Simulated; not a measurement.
# Bands by layer and vacuum level of bilayer YCl, part 2 of 4

Wanted: the bands by layer, the work function or ionisation potential, and valence spectra of bilayer YCl.

DFT, LDA, plane-wave PAW, default files, scalar-relativistic (the session's first sound run).

So far. Step 2 (The crystal that the slab is cut from): At the Fermi level the DOS is 12.90 states/eV a cell, and on the broadened curves Y 4d holds 84 % of the total there.

## (3) Relaxation

System of this step: YCl. The cell holds 8 atoms: 4 Cl and 4 Y. Its edges and angles: a = 3.752 Å, b = 3.752 Å, c = 30.324 Å, α = 90.0°, β = 90.0°, γ = 120.0°. It derives from YCl. How the cell was made: sheets cut from a layered crystal; 2 sheets. Regions: L1, 1 atom (1 Cl); L2, 1 atom (1 Y); L3, 1 atom (1 Y); mid, 2 atoms (2 Cl); rest, 3 atoms (2 Y and 1 Cl). Vacuum lies along c.

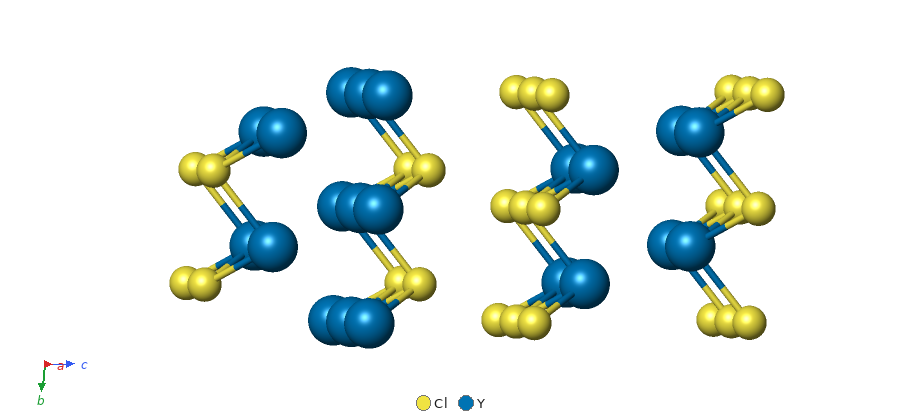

The cell of this step (chlorine yellow, yttrium blue). Bonds to atoms that aren't drawn are left out. 2×2×1 cells are drawn. Some periodic images of atoms are drawn too.

The cut or typed positions aren't at rest, and spectra shift with geometry, so the relaxation comes first. A dispersion term is on, which sets the spacing of the sheets. Its parameters are those fitted for PBE, a rough choice beside LDA, which binds strongly by itself.

input.yaml reads:

```yaml
crystal:
  lattice:
    - [3.7523, 0.0, 0.0]
    - [-1.87615, 3.249587123, 0.0]
    - [0.0, 0.0, 30.324085]
  atoms:
    - { symbol: Cl, position: [0.0, 0.0, 0.752671845] }
    - { symbol: "Y", position: [0.666666667, 0.333333333, 0.696815361] }
    - { symbol: "Y", position: [0.333333333, 0.666666667, 0.605749415] }
    - { symbol: Cl, position: [0.0, 0.0, 0.549892932] }
    - { symbol: Cl, position: [0.333333333, 0.666666667, 0.450107068] }
    - { symbol: "Y", position: [0.0, 0.0, 0.394250585] }
    - { symbol: "Y", position: [0.666666667, 0.333333333, 0.303184639] }
    - { symbol: Cl, position: [0.333333333, 0.666666667, 0.247328155] }
kpoints:
  mp_grid: { grid: [6, 6, 1] }
scf:
  occupations: { method: fermi_dirac, width: 0.02 }
  n_extra_bands: 8
hamiltonian:
  xc: lda
  pseudopotentials: { kind: paw }
  dispersion: d3bj
output:
  forces: true
  write_potential: true
  volumetric_format: []
relax:
  f_tol: 0.03
  max_steps: 45
  cell: { fix: [c, alpha, beta] }
```

Run with:

```
dft run input.yaml --threads 4 --pin off --max-ram 8192MiB --backend cpu --events-out ev --progress --plain --runs-dir out
```

Numbers of over 12 decimals in the logs are rounded to 6 here.

The log of the run:

```text
Warning: the engine holds no damping parameters fitted to this dispersion correction and functional, so the run takes those fitted to pbe (hamiltonian.dispersion, under Limitations)
[...]
Crystal: 8 atoms, lattice volume = 369.754 Å³
Basis set: ecut = 420 eV, 7289 PW (Γ)
Bands: 44, of which v1, the nominal top of the filled ones, is band 36 counted from 1 (35 counted from 0)
Symmetry: 12 space group operations
[...]
k-points: 7 of 36
[...]
SCF iter   1: F=—  HF=-19172.101826 eV  |F-HF|=—  |Δ(HF+E_count)|=         —  Δρ=5.40e-3  dr2=3.41e-1  ethr=1.77e-3  ⟨swp⟩=8.3  Hψ=1416  notcnv=0  defer=1
[...]
SCF iter  12: F=-19172.073585 eV  HF=-19172.073585 eV  |F-HF|=7.19e-8  |Δ(HF+E_count)|=   3.07e-7  Δρ=3.25e-6  dr2=5.55e-8  ethr=1.39e-10  ⟨swp⟩=9.0  Hψ=2311  notcnv=0
SCF 1 converged in 12 iterations: F = -19172.073585 eV  dr2 = 5.55e-8
[...]
relax step   1: F+E_penalty+E_count = -19172.07358505 eV  Δ(F+E_penalty+E_count) = +0.000e0 eV  max|allowed force component| = 2.303e-1 eV/Å  Δτ_max = 0.0000 Å  P = -2.446 GPa  Ω = 369.754 Å³  fix = [c, alpha, beta]  reactions: c -1.349 GPa  (12 SCF iters, dr2 threshold 1.00e-7 eV, accepted)
Crystal: 8 atoms, lattice volume = 334.590 Å³
Basis set: ecut = 420 eV, 6455 PW (Γ)
[...]
iter 1 solved again at ethr=3.19e-4 eV; its pass at ethr=3.10e-3 eV (dr2=2.30e-1 eV) is discarded
[...]
SCF iter   9: F=-19172.458301 eV  HF=-19172.458301 eV  |F-HF|=2.44e-7  |Δ(HF+E_count)|=   1.17e-7  Δρ=3.88e-6  dr2=2.83e-7  ethr=1.11e-9  ⟨swp⟩=10.4  Hψ=2241  notcnv=0
SCF 2 converged in 9 iterations: F = -19172.458301 eV  dr2 = 2.83e-7
[...]
relax step   2: F+E_penalty+E_count = -19172.45830099 eV  Δ(F+E_penalty+E_count) = -3.847e-1 eV  max|allowed force component| = 2.160e-1 eV/Å  Δτ_max = 0.0662 Å  P = +0.008 GPa  Ω = 334.590 Å³  energy of the carried Pulay correction = +3.412e-4 eV  fix = [c, alpha, beta]  reactions: c +0.344 GPa  (9 SCF iters, dr2 threshold 8.00e-7 eV, accepted)
Crystal: 8 atoms, lattice volume = 326.680 Å³
Basis set: ecut = 420 eV, 6335 PW (Γ)
[...]
SCF iter   1: F=—  HF=-19172.403475 eV  |F-HF|=—  |Δ(HF+E_count)|=         —  Δρ=5.94e-3  dr2=4.11e-1  ethr=5.18e-4  ⟨swp⟩=2.0  Hψ=1571  notcnv=0
eigensolver tolerance schedule calibrated: the retry pair's looser diagonalisation under-reported the residual by θ = 0.09 (0.12/decade); ethr = c·dr2/N_el runs at the constant in force after the calibration composes with the one it found (an armed cap, an earlier calibration), c = 7.1e-2
[...]
SCF iter   2: F=—  HF=-19172.386549 eV  |F-HF|=—  |Δ(HF+E_count)|=   1.69e-2  Δρ=5.02e-3  dr2=9.14e-1  ethr=4.02e-4  ⟨swp⟩=3.6  Hψ=546  notcnv=0
[...]
SCF iter   9: F=-19172.355890 eV  HF=-19172.355890 eV  |F-HF|=2.25e-7  |Δ(HF+E_count)|=   1.16e-7  Δρ=4.80e-6  dr2=2.85e-7  ethr=7.84e-10  ⟨swp⟩=9.0  Hψ=2338  notcnv=0
SCF 3 converged in 9 iterations: F = -19172.355890 eV  dr2 = 2.85e-7
relax step   3: F+E_penalty+E_count = -19172.35589021 eV  Δ(F+E_penalty+E_count) = +1.024e-1 eV  max|allowed force component| = 6.893e-1 eV/Å  Δτ_max = 0.1947 Å  P = -0.054 GPa  Ω = 326.680 Å³  energy of the carried Pulay correction = +4.227e-4 eV  fix = [c, alpha, beta]  (9 SCF iters, dr2 threshold 8.00e-7 eV, rejected (line search))
[...]
relax step   4: F+E_penalty+E_count = -19172.49238837 eV  Δ(F+E_penalty+E_count) = -3.409e-2 eV  max|allowed force component| = 7.365e-2 eV/Å  Δτ_max = 0.0939 Å  P = -0.053 GPa  Ω = 331.836 Å³  energy of the carried Pulay correction = +3.694e-4 eV  fix = [c, alpha, beta]  reactions: c -0.170 GPa  (12 SCF iters, accepted)
[...]
relax step   5: F+E_penalty+E_count = -19172.49523369 eV  Δ(F+E_penalty+E_count) = -2.845e-3 eV  max|allowed force component| = 5.701e-2 eV/Å  Δτ_max = 0.0363 Å  P = +0.008 GPa  Ω = 331.195 Å³  energy of the carried Pulay correction = +3.760e-4 eV  fix = [c, alpha, beta]  reactions: c -0.127 GPa  (8 SCF iters, dr2 threshold 3.39e-7 eV, accepted)
[...]
relax step   6: F+E_penalty+E_count = -19172.49613006 eV  Δ(F+E_penalty+E_count) = -8.964e-4 eV  max|allowed force component| = 5.857e-3 eV/Å  Δτ_max = 0.0217 Å  P = -0.015 GPa  Ω = 332.169 Å³  energy of the carried Pulay correction = +3.660e-4 eV  fix = [c, alpha, beta]  reactions: c -0.035 GPa  (8 SCF iters, dr2 threshold 2.03e-7 eV, accepted)
[...]
SCF iter   7: F=-19172.495665 eV  HF=-19172.495665 eV  |F-HF|=4.00e-11  |Δ(HF+E_count)|=  7.28e-12  Δρ=3.98e-8  dr2=3.07e-11  ethr=1.00e-12  ⟨swp⟩=5.0  Hψ=1315  notcnv=0
SCF 7 converged in 7 iterations: F = -19172.495665 eV  dr2 = 3.07e-11
relax step   7: F+E_penalty+E_count = -19172.49566541 eV  Δ(F+E_penalty+E_count) = +4.646e-4 eV  max|allowed force component| = 5.876e-3 eV/Å  Δτ_max = 0.0000 Å  P = -0.014 GPa  Ω = 332.169 Å³  fix = [c, alpha, beta]  reactions: c -0.034 GPa  stress off target by 3.50e-3 GPa on what of the cell is left free  SCF on the basis re-selected at this cell (its energy is not comparable with the rows above)  (7 SCF iters)
basis re-selected at this cell: Δ(F+E_penalty+E_count) = +4.646e-4 eV, ΔP = +0.001 GPa vs the last step (what re-selecting the basis moved, of the pressure what is left beyond the Pulay correction that the steps carried, after the strain that the cell walked since its last selection, with what the two solves' SCF thresholds leave and, on support functions, any second-order correction that the steps lacked; it is no measure of the basis error at this ecutwfc). The dense FFT grid was sized anew with the basis: this SCF ran on 24×24×216 points, the steps before it on 27×27×216, so part of this shift can come from that change (see relax.cell in the input reference). [rest of the remark cut]
WARN: The output density's exchange-correlation potential varies sharply where the density is thin. Do not read a vacuum level from v_tot or v_xc, or from such a field of the output density. On a cell that repeats whose density bears no net charge and no dipole along the vacuum's axis use v_es (v_loc + v_h of the components); under efield.dipole_correction with no amplitude use v_es + v_field, which holds any externa [...]
SCF converged after 7 iterations
Free energy (F): -19172.495665 eV
[...]
Internal energy: -19172.487497 eV  (E = F + TS)
E sigma→0 (E₀):  -19172.491581 eV
Entropy (-TS):   -0.008168 eV (-1.021 meV/atom)
Fermi energy:    3.076797 eV
[...]
--- Forces (eV/Å), atoms counted from 1 ---
  atom   1  Cl    -0.00000000    -0.00000000    -0.00576554
  atom   2  Y     -0.00000000    -0.00000000     0.00173431
  atom   3  Y      0.00000000     0.00000000     0.00401892
  atom   4  Cl     0.00000000     0.00000000    -0.00587617
  atom   5  Cl     0.00000000    -0.00000000     0.00587617
  atom   6  Y     -0.00000000    -0.00000000    -0.00401892
  atom   7  Y      0.00000000     0.00000000    -0.00173431
  atom   8  Cl    -0.00000000     0.00000000     0.00576554
  max |Σ_I F_I| component: 3.70e-17 eV/Å
--- Stress (GPa, compression-positive) ---
       -0.003502       0.000000       0.000000
       -0.000000      -0.003502       0.000000
        0.000000       0.000000      -0.034477
  P = ⅓ Tr σ = -0.0138 GPa (-0.138 kbar)
--- Band table (eV; the first three rows and the last of 7) ---
  k-point 0: bands = [... 32 lower, 1.0423, 1.3317, 2.5961, 2.8223, 4.6948, 4.7571, 4.9384, 4.9384, ... 4 higher]
  k-point 1: bands = [... 32 lower, 1.4258, 1.5015, 2.8189, 2.8333, 4.1407, 4.1732, 4.8118, 4.8554, ... 4 higher]
  k-point 2: bands = [... 32 lower, 1.8840, 1.9615, 2.7843, 2.8916, 3.3410, 3.3845, 4.2785, 4.3668, ... 4 higher]
  k-point 6: bands = [... 32 lower, 2.6075, 2.6075, 3.1399, 3.1432, 3.1495, 3.1495, 5.3894, 5.5755, ... 4 higher]
--- Relaxed structure (6 steps of the walk, 5 accepted, 1 SCFs on fresh bases) ---
  F+E_penalty+E_count = -19172.49566541 eV   max|allowed force component| = 5.876e-3 eV/Å   (the final SCF, on the basis selected at the relaxed cell)
  cell:  # Å, volume = 332.1688 Å³
    - [3.556479, 0, 0]
    - [-1.778240, 3.080001, 0]
    - [0, 0, 30.324085]
  atoms:
    - { symbol: Cl, position: [-4.7553860157773234e-17, -1.3010426076288411e-17, 0.749940] }
    - { symbol: Y, position: [0.666667, 0.333333, 0.692153] }
    - { symbol: Y, position: [0.333333, 0.666667, 0.601011] }
[...]
- { symbol: Cl, position: [0.333333, 0.666667, 0.456411] }
    - { symbol: Y, position: [-4.085175617242444e-17, -1.3010426076288405e-17, 0.398989] }
    - { symbol: Y, position: [0.666667, 0.333333, 0.307847] }
    - { symbol: Cl, position: [0.333333, 0.666667, 0.250060] }
```

It took 16 s on 4 threads of Arm Neoverse V1, shared host; peak memory 0.76 GiB.

Step by step:

```csv
step,energy less that of the first step (eV),largest force component (eV/Å),pressure (GPa),volume (Å³)
1,0.0000,0.2303,-2.45,369.75
2,-0.3847,0.2160,0.01,334.59
3,-0.2823,0.6893,-0.05,326.68
4,-0.4188,0.0737,-0.05,331.84
5,-0.4216,0.0570,0.01,331.19
6,-0.4225,0.0059,-0.01,332.17
7*,-0.4221,0.0059,-0.01,332.17
```

Relaxation steps marked * repeat the geometry before them on a plane-wave basis chosen anew for their cell, so energy and pressure can jump there. Relaxation step 3 was tried and not accepted.

The run keeps the 12 symmetry operations that it works with, so distortions that break them were not tested.

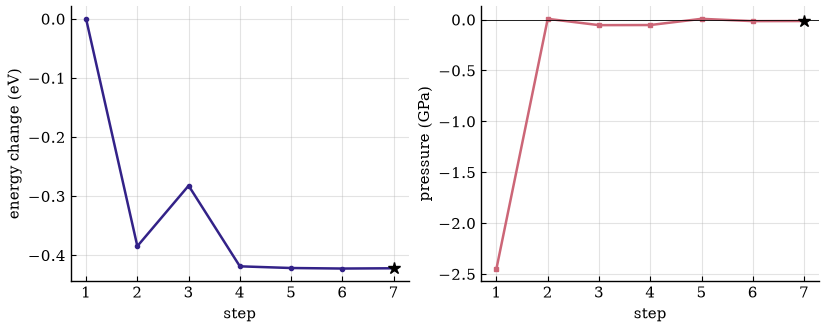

Energy and pressure along the relaxation. Stars mark steps on a basis chosen anew.

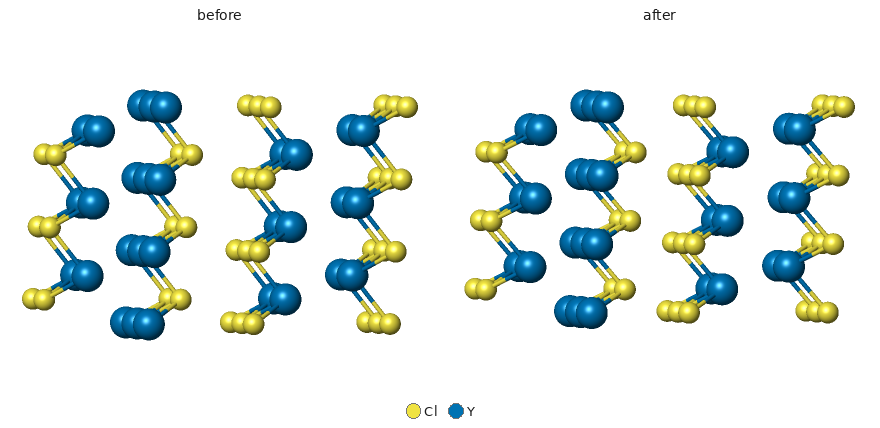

The structure before and after the relaxation, drawn at the same scale. Bonds to atoms that aren't drawn are left out.

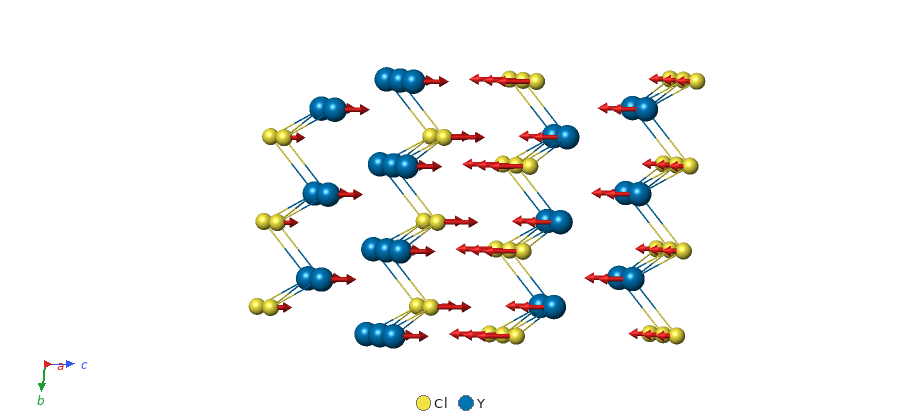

Displacements in the relaxation, exaggerated, measured against the changing cell; the longest in the cell stands for 0.19 Å. Bonds to atoms that aren't drawn are left out. 2×3×1 cells are drawn. Some periodic images of atoms are drawn too.

```csv
cell as run,before,after,change
a (Å),3.752,3.556,-5.2 %
b (Å),3.752,3.556,-5.2 %
```

The atoms that moved most (Å, along periodic axes as changes of fractional coordinates times the final cell, across vacuum about the mean position):

```csv
atom,dx,dy,dz,length
Cl4,0.000,0.000,-0.191,0.191
Cl5,0.000,0.000,0.191,0.191
Y3,0.000,0.000,-0.144,0.144
Y6,0.000,0.000,0.144,0.144
Y7,0.000,0.000,0.141,0.141
Y2,0.000,0.000,-0.141,0.141
Cl1,0.000,0.000,-0.083,0.083
Cl8,0.000,0.000,0.083,0.083
```

Numbers from this step:

- free energy: -19172.4957 eV
- energy at zero smearing: -19172.4916 eV
- smearing term TS: 0.008168 eV
- Fermi energy: 3.077 eV
- pressure: -0.01383 GPa
- work function, upper face: 5.001 eV
- work function, lower face: 5.001 eV

The relaxation ends with a largest force component of 0.0059 eV/Å.

## (4) Bands by layer

The main run: bands along the zone's path, each state's share in the top and middle regions, the DOS and the planar potential.

input.yaml reads:

```yaml
crystal:
  lattice:
    - [3.5564792317, 0.0, 0.0]
    - [-1.7782396159, 3.0800013627, 0.0]
    - [0.0, 0.0, 30.324085]
  atoms:
    - { symbol: Cl, position: [0.0, 0.0, 0.7499400271] }
    - { symbol: "Y", position: [0.6666666667, 0.3333333333, 0.6921533141] }
    - { symbol: "Y", position: [0.3333333333, 0.6666666667, 0.6010114019] }
    - { symbol: Cl, position: [0.0, 0.0, 0.5435885796] }
    - { symbol: Cl, position: [0.3333333333, 0.6666666667, 0.4564114204] }
    - { symbol: "Y", position: [0.0, 0.0, 0.3989885981] }
    - { symbol: "Y", position: [0.6666666667, 0.3333333333, 0.3078466859] }
    - { symbol: Cl, position: [0.3333333333, 0.6666666667, 0.2500599729] }
kpoints:
  mp_grid: { grid: [12, 12, 1] }
scf:
  occupations: { method: fermi_dirac, width: 0.02 }
  n_extra_bands: 12
hamiltonian:
  xc: lda
  pseudopotentials: { kind: paw }
output:
  forces: true
  write_potential: true
  volumetric_format: []
  efg: { contact_densities: true }
  dos:
    projected: true
    de: 0.05
    e_range: [-30, 12]
    method: { smearing: { sigma: 0.12, scheme: gaussian } }
  eigenstates:
    kpoints:
      - [0.33333333, 0.33333333, 0.0]
      - [0.31666667, 0.31666667, 0.0]
      - [0.3, 0.3, 0.0]
      - [0.28333333, 0.28333333, 0.0]
      - [0.26666667, 0.26666667, 0.0]
      - [0.25, 0.25, 0.0]
      # [... 40 more points ...]
      - [0.36666667, 0.26666667, 0.0]
      - [0.35, 0.3, 0.0]
    e_range: [-8.0, 6.0]
    unfold:
      supercell_matrix: [[1, 0, 0], [0, 1, 0], [0, 0, 1]]
      layers:
        axis: 3
        edges: [0.118152, 0.353418, 0.396641, 0.603359, 0.646581, 0.881848]
```

The log of the run:

```text
[...]
Crystal: 8 atoms, lattice volume = 332.169 Å³
Basis set: ecut = 420 eV, 6419 PW (Γ)
Bands: 48, of which v1, the nominal top of the filled ones, is band 36 counted from 1 (35 counted from 0)
Symmetry: 12 space group operations
[...]
k-points: 19 of 144
[...]
SCF iter   1: F=—  HF=-19170.356800 eV  |F-HF|=—  |Δ(HF+E_count)|=         —  Δρ=6.64e-3  dr2=5.91e-1  ethr=1.77e-3  ⟨swp⟩=8.3  Hψ=4305  notcnv=0  defer=16
[...]
SCF iter  11: F=-19170.321189 eV  HF=-19170.321189 eV  |F-HF|=1.06e-9  |Δ(HF+E_count)|=   1.99e-7  Δρ=2.07e-6  dr2=2.60e-8  ethr=1.39e-10  ⟨swp⟩=21.3  Hψ=7127  notcnv=0
SCF 1 converged in 11 iterations: F = -19170.321189 eV  dr2 = 2.60e-8
[...]
NSCF: frozen V_eff on 48 k-points
[...]
SCF converged after 11 iterations
Free energy (F): -19170.321189 eV
[...]
Internal energy: -19170.304170 eV  (E = F + TS)
E sigma→0 (E₀):  -19170.312680 eV
Entropy (-TS):   -0.017019 eV (-2.127 meV/atom)
Fermi energy:    3.104693 eV
[...]
--- Forces (eV/Å), atoms counted from 1 ---
  atom   1  Cl    -0.00000000    -0.00000000     0.06303964
  atom   2  Y     -0.00000000     0.00000000     0.06570160
  atom   3  Y      0.00000000     0.00000000     0.01571184
  atom   4  Cl    -0.00000000     0.00000000     0.01045692
  atom   5  Cl    -0.00000000    -0.00000000    -0.01045692
  atom   6  Y     -0.00000000     0.00000000    -0.01571184
  atom   7  Y      0.00000000    -0.00000000    -0.06570160
  atom   8  Cl     0.00000000     0.00000000    -0.06303964
  max |Σ_I F_I| component: 1.85e-17 eV/Å
[...]
atom   1  Cl V_zz =    +0.249989   η = 0.0000   by run symmetry: allowed
            electrostatic potential = -1771.588526 V   contact ρ = 23905.665681 e/Å³
  atom   2  Y  V_zz =    -4.892706   η = 0.0000   by run symmetry: allowed
            electrostatic potential = -5708.273308 V   contact ρ = 441934.468632 e/Å³
  atom   3  Y  V_zz =    -4.813354   η = 0.0000   by run symmetry: allowed
            electrostatic potential = -5708.285208 V   contact ρ = 441934.351289 e/Å³
  atom   4  Cl V_zz =    +0.119863   η = 0.0000   by run symmetry: allowed
            electrostatic potential = -1771.540645 V   contact ρ = 23905.955541 e/Å³
  atom   5  Cl V_zz =    +0.119863   η = 0.0000   by run symmetry: allowed
            electrostatic potential = -1771.540645 V   contact ρ = 23905.955541 e/Å³
  atom   6  Y  V_zz =    -4.813354   η = 0.0000   by run symmetry: allowed
            electrostatic potential = -5708.285208 V   contact ρ = 441934.351289 e/Å³
  atom   7  Y  V_zz =    -4.892706   η = 0.0000   by run symmetry: allowed
            electrostatic potential = -5708.273308 V   contact ρ = 441934.468632 e/Å³
  atom   8  Cl V_zz =    +0.249989   η = 0.0000   by run symmetry: allowed
            electrostatic potential = -1771.588526 V   contact ρ = 23905.665681 e/Å³
--- Band table (eV; the first three rows and the last of 19) ---
  k-point 0: bands = [... 32 lower, 1.0563, 1.3445, 2.6049, 2.8306, 4.7025, 4.7661, 4.9467, 4.9467, ... 8 higher]
  k-point 1: bands = [... 32 lower, 1.1945, 1.4059, 2.6805, 2.8307, 4.6663, 4.7080, 4.8023, 4.8434, ... 8 higher]
  k-point 2: bands = [... 32 lower, 1.4400, 1.5156, 2.8288, 2.8431, 4.1497, 4.1822, 4.8195, 4.8634, ... 8 higher]
  k-point 18: bands = [... 32 lower, 2.6232, 2.6232, 3.1565, 3.1598, 3.1646, 3.1646, 5.3954, 5.5820, ... 8 higher]
```

Run time: 17 s. Hardware: 4 threads; peak memory 0.92 GiB.

This step gave:

* free energy: -19170.3212 eV
* energy at zero smearing: -19170.3127 eV
* smearing term TS: 0.01702 eV
* Fermi energy: 3.105 eV
* share of occupied states in no projected shell: 0.0065 of the occupied states in the window
* DOS at the Fermi level: 11.69 states/eV/cell
* work function, upper face: 4.968 eV
* work function, lower face: 4.968 eV

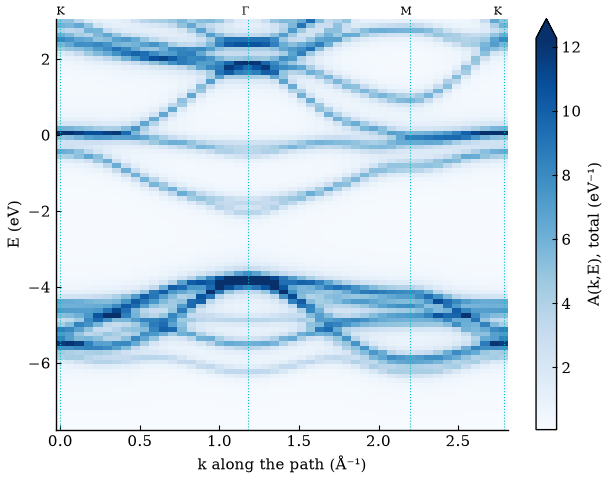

A(k,E), total over k along the path and E. Zero: Fermi level.

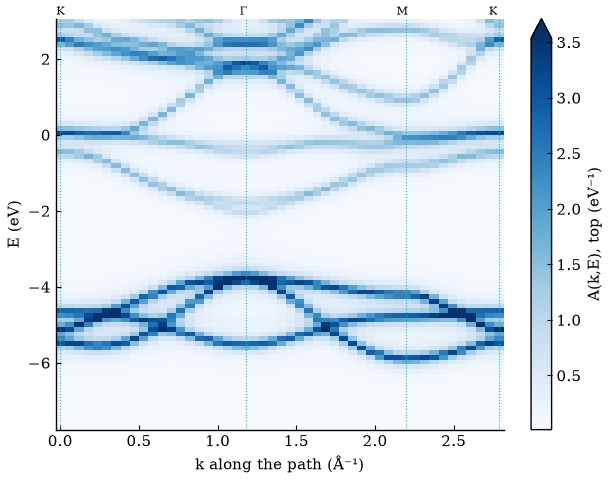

A(k,E), top over k along the path and E. Zero: Fermi level.

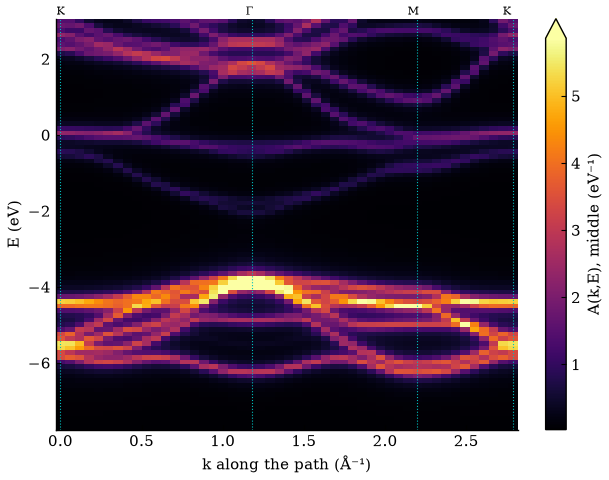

A(k,E), middle over k along the path and E. Zero: Fermi level.

[end of part 2 of 4]

[Logs are printed without paths, hosts, clocks, repeated set-up lines and the standing remarks that a program may print on its own settings, such as how far it seeks lower states.]

[Hosts, paths, dates, database ids (printed as entryN), source tags and the programs' standing remarks are cut or masked in the printed files.]

[Maps of the electrostatic potential energy from the program leave out the sawtooth potential of an applied field or a dipole correction, so their vacuum need not be flat; work functions include it.]
